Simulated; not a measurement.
# Relaxation around O on the F site in LiF

O on the F site in LiF, a crystal with space group Fm3̄m: charge state +1, in a supercell of 54 atoms whose total spin moment was set to 2 μB. The atoms were relaxed with PBEsol.

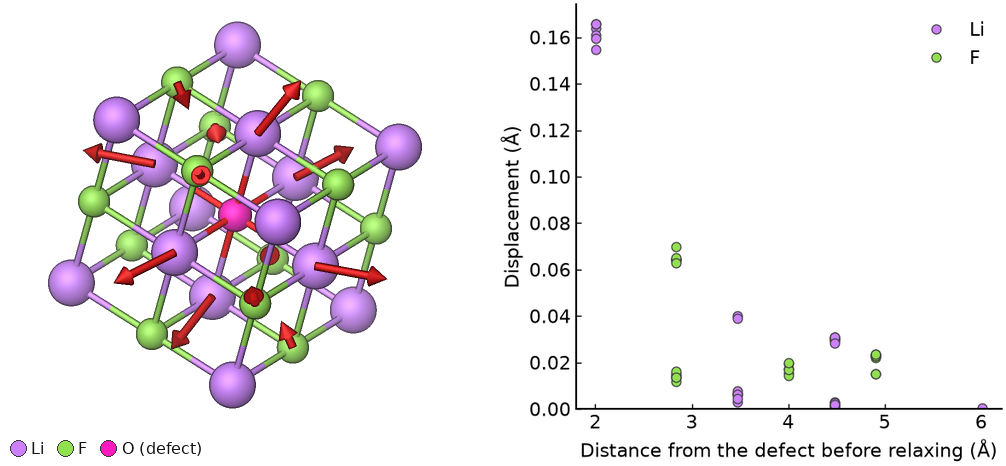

Left: the surroundings of the defect before relaxing, with arrows 9 times as long as the displacements. Right: how far each other atom moves.

The nearest neighbours of the O atom are six Li. Their distance from it grows from 2.00 to 2.15 Å on average. The largest displacement of another atom is 0.17 Å; beyond 4.2 Å, half the shortest distance between a defect and its periodic image, no atom moves by more than 0.04 Å.

Cost of the run (relaxation of atoms, PBEsol, spin-polarised, Li27OF26, 54 atoms, charge +1, k-mesh 1×1×1, cutoff 420 eV): 58 s of wall time on 4 threads of Arm Neoverse V1, shared host.
